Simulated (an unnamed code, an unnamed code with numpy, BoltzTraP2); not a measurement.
# Band extrema and thermoelectric coefficients of AlN, part 3 of 3

How do electrons and holes move in AlN? Find the band edges, their curvature and the transport coefficients against doping.

unnamed code; DFT PBEsol, scalar-relativistic, plane waves, PAW.

So far, gap on the ground-state mesh (eV): step 2 (a first look on a coarse mesh) 3.20; step 5 (k-mesh 10×10×10, smearing width 0.01 eV, other band count) 3.20.

## Step 7: The same bands in BoltzTraP2

A public code on the same bands checks the own sums.

This step: DFT PBEsol, scalar-relativistic, plane waves, PAW; rigid bands, constant relaxation time (BoltzTraP2 26.3.1).

Run with:

```
$ btp2 -vv -n 4 interpolate -m 10 -e -0.13 -E 0.13 boltztrap.boltztrap
$ btp2 -vv -n 4 integrate interpolation.bt2 300:801:250
```

Numbers of over 12 decimals in the logs are rounded to 6 here.

The program printed:

```text
[... loader messages cut ...]
INFO    │ successfully loaded a VASP calculation
INFO    │ Fermi energy: 0.311279
INFO    │ Number of independent second-order linear response tensors: 1
INFO    │ Nvalence (before BANDANA) = 8.0
INFO    │ BANDANA output
INFO    │ 1 0.035470 0.252556 True
INFO    │ 2 0.110006 0.252556 True
INFO    │ 3 0.152188 0.252556 True
INFO    │ 4 0.370001 0.543180 True
INFO    │ Nvalence (after BANDANA chops off low and high lying bands) = 6.0
INFO    │ there are 413 irreducible k points in the input
INFO    │ 4130 irreducible k points have been requested
INFO    │ 48 unique rotations
INFO    │ 198240 total k points in the sphere
INFO    │ 4645 irreducible k points have been generated
INFO    │ the interpolation took 3.63 s
INFO    │ about to save the results to <dir>
INFO    │ saving the results took 0.266 s
INFO    │ successfully loaded a BT2 calculation
INFO    │ Fermi energy: 0.311279
INFO    │ sucessfully loaded interpolation.bt2
INFO    │ rebuilding the bands took 2.06 s
INFO    │ computing the DOS took 1.26 s
INFO    │ smoothing the DOS took 0.000936 s
INFO    │ Temperatures: [300. 550. 800.]
INFO    │ Fermi level from DFT: 0.311279
INFO    │ Refined Fermi level: 0.311403
INFO    │ Intrinsic chemical potential for each T: [0.31140322 0.31140322 0.31140322]
INFO    │ Chemical potentials: [0.05905471 0.05952949 0.06000428 0.06047907 0.06095385 0.06142864
INFO    │  ...
INFO    │ computing the FD moments took 0.403 s
INFO    │ trace output file: interpolation.trace
INFO    │ conductivity/seebeck output file: interpolation.condtens
INFO    │ Hall coefficient output file: interpolation.halltens
INFO    │ JSON output file: interpolation.btj
```

It took 13 s on 4 threads of Arm Neoverse V1, shared host; peak memory 0.95 GiB.

Resolved: 1.6 or more steps of the interpolation mesh to the thermal or Fermi wavevector, and some 400 points in the thermal shell; interpolated between the rows of .condtens and .halltens to the stated doping; x, y and z agree. Transport, by row:

```
T (K)  doping (cm^-3, + holes)  mu - E_VBM (eV)  S x (uV/K)  sigma/tau x (1/(Ω m s))  kappa_e/tau x (W/(m K s))  R_H xyz, B along z (cm³/C)  resolved by the mesh
  300                 -1.00e21            3.631         -26                  6.64e19                    4.80e14                    -0.00615                   yes
  300                 -3.00e20            3.396       -52.7                  2.13e19                    1.51e14                     -0.0206                    no
  300                 -1.00e20            3.289        -101                  7.36e18                    4.81e13                     -0.0614                    no
  300                 -3.00e19            3.226        -182                  2.28e18                    1.30e13                        -0.2                    no
  300                 -1.00e19            3.187      -269.8                  7.53e17                    4.24e12                       -0.61                   yes
  300                 -1.00e18            3.123      -463.5                  7.49e16                    4.22e11                       -6.14                   yes
  300                  1.00e18           0.1668       734.1                  2.21e16                    1.08e11                        4.52                   yes
  300                  1.00e19           0.1071       535.9                  2.21e17                    1.09e12                       0.452                   yes
  300                  3.00e19           0.0783       441.5                  6.61e17                    3.28e12                        0.15                   yes
  300                  1.00e20           0.0459       338.8                  2.19e18                    1.10e13                      0.0449                   yes
  300                  3.00e20           0.0138       247.1                  6.47e18                    3.34e13                      0.0148                   yes
  300                  1.00e21          -0.0303       152.9                  2.07e19                    1.16e14                      0.0043                   yes
  550                 -1.00e21            3.626       -44.9                  6.62e19                    8.59e14                    -0.00615                   yes
  550                 -3.00e20            3.388       -92.8                  2.13e19                    2.54e14                     -0.0205                   yes
  550                 -1.00e20            3.271      -160.5                  7.29e18                    8.02e13                     -0.0612                    no
  550                 -3.00e19            3.189        -253                  2.22e18                    2.30e13                      -0.203                   yes
  550                 -1.00e19             3.13      -344.4                  7.41e17                    7.54e12                      -0.609                   yes
  550                 -1.00e18            3.017      -541.2                  7.42e16                    7.47e11                        -6.1                   yes
  550                  1.00e18           0.3413       805.1                  2.04e16                    1.86e11                        4.33                   yes
  550                  1.00e19           0.2321         607                  2.04e17                    1.88e12                       0.433                   yes
  550                  3.00e19           0.1797       512.5                  6.12e17                    5.64e12                       0.144                   yes
  550                  1.00e20           0.1216       409.2                  2.04e18                    1.89e13                      0.0432                   yes
  550                  3.00e20           0.0665       315.7                  6.07e18                    5.71e13                      0.0143                   yes
  550                  1.00e21          -0.0013       216.2                  1.99e19                    1.95e14                     0.00426                   yes
  800                 -1.00e21             3.62       -64.4                  6.59e19                    1.20e15                    -0.00615                   yes
  800                 -3.00e20            3.373      -125.9                  2.10e19                    3.47e14                     -0.0204                   yes
  800                 -1.00e20            3.243      -203.2                  7.18e18                    1.11e14                     -0.0613                   yes
  800                 -3.00e19            3.139      -300.1                  2.18e18                    3.25e13                      -0.204                   yes
  800                 -1.00e19            3.057      -392.7                  7.27e17                    1.07e13                      -0.611                   yes
  800                 -1.00e18            2.896      -590.2                  7.28e16                    1.07e12                       -6.11                   yes
  800                  1.00e18           0.5293       849.9                  1.96e16                    2.67e11                        4.23                   yes
  800                  1.00e19           0.3704       651.9                  1.96e17                    2.70e12                       0.423                   yes
  800                  3.00e19           0.2944       557.3                  5.89e17                    8.13e12                       0.141                   yes
  800                  1.00e20           0.2105       453.8                  1.96e18                    2.72e13                      0.0423                   yes
  800                  3.00e20           0.1321       359.9                  5.86e18                    8.20e13                      0.0141                   yes
  800                  1.00e21           0.0396       258.8                  1.94e19                    2.78e14                     0.00419                   yes
```

Where its mesh resolves the carriers it lies within 2 µV/K of the own sums, in the mean over directions.

## Step 8: Transport again, with the gap or the interpolation changed

A gap that is too small overstates the minority carriers when hot, so the conduction bands are shifted up rigidly.

This step: DFT PBEsol, scalar-relativistic, plane waves, PAW (unnamed code with numpy post-processing).

Numbers from this step:

| Property | Result |
| --- | --- |
| gap used | 5.4 eV |

Mean of the diagonal. The Seebeck coefficient by n-type doping:

```
n-type doping (cm^-3)  300 K (μV/K)  600 K (μV/K)  900 K (μV/K)
               1.0e17          -660          -751          -804
               1.0e18          -462          -552          -606
               3.0e18          -368          -458          -511
               1.0e19          -268          -356          -408
               3.0e19          -181          -264          -315
               1.0e20          -102          -170          -217
               3.0e20         -52.6         -99.6          -138
               1.0e21         -24.7         -48.8         -71.9
```

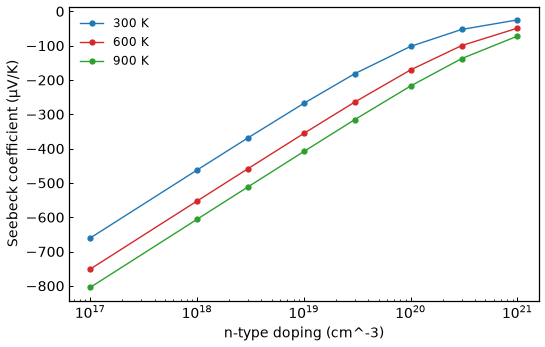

Seebeck coefficient against n-type doping.

Mean of the diagonal. Seebeck coefficient against p-type doping:

```
p-type doping (cm^-3)  300 K (μV/K)  600 K (μV/K)  900 K (μV/K)
               1.0e17           934          1014          1063
               1.0e18           735           816           865
               3.0e18           641           721           770
               1.0e19           537           618           666
               3.0e19           443           523           572
               1.0e20           340           420           468
               3.0e20           248           326           374
               1.0e21           154           226           273
```

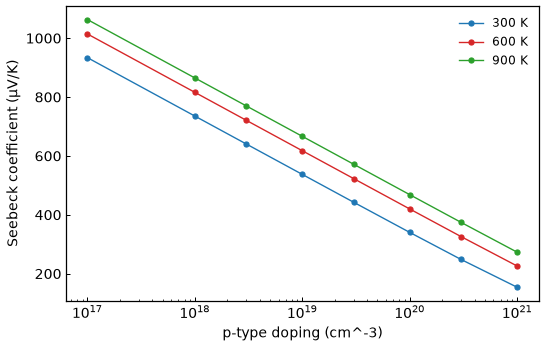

Seebeck coefficient against p-type doping.

Settings: bands on 24×24×24 points, 2526 star functions (5 a point), sums on 120×120×120; conduction bands shifted by 2.20 eV, to a gap of 5.40 eV (a typed value near the measured gaps).

For p-type 1e18 cm⁻³ at 900 K the Seebeck coefficient goes from 865 to 865 µV/K.

## Step 9: Results

```json
{"gap": "3.196 eV, indirect", "valence-band maximum": "Γ", "conduction-band minimum": "X", "electron masses (mₑ)": "0.318, 0.318, 0.521", "electron valleys": "3", "hole masses along [100], from the top branch down (mₑ)": "1.43, 1.43, 0.312", "hole masses along [111], from the top branch down (mₑ)": "4.35, 4.35, 0.242", "Seebeck coefficient at 300 K, n-type 1e19 cm⁻³ (x, y, z)": "-268, -268, -268 µV/K", "Seebeck coefficient at 300 K, p-type 1e19 cm⁻³ (x, y, z)": "537, 537, 537 µV/K"}
```

What this shows: AlN has an indirect gap of 3.20 eV at this level, from Γ to X, with conductivity masses of 0.37 mₑ (from the curvature) for electrons and 1.3 mₑ (thermal average) for holes. The conduction valley is anisotropic: its heaviest mass is 1.6 times its lightest. The valence top is 3-fold degenerate, so holes have several branches whose masses depend on direction. At 1e20 cm⁻³ and 300 K the power factor over τ is larger for holes, by a factor of 3.3; equal relaxation times are assumed, which favours heavy bands. BoltzTraP2 and the finer own interpolation differ by 1 µV/K in the median over 9 shared points, 2 at most. Between 1e17 and 1e18 cm⁻³ the Seebeck coefficient of holes falls by 198 µV/K, the (k/e) ln 10 = 198 µV/K a decade of a non-degenerate gas. Semilocal functionals usually give gaps that are too small, and light masses that are too light along with them. The cell is held at the given size, where this functional leaves a pressure of 1.3 GPa; gaps, masses and elastic constants belong to that cell. Without spin–orbit coupling the valence top is threefold; the coupling would split off one band and change the heavy-hole masses.

[Launcher and loader lines and one remark on files are left out of these logs.]

[Logs are printed without paths, hosts, clocks, repeated set-up lines and the standing remarks that a program may print on its own settings, such as how far it seeks lower states.]

[Hosts, paths, dates, database ids (printed as entryN), source tags and the programs' standing remarks are cut or masked in the printed files.]
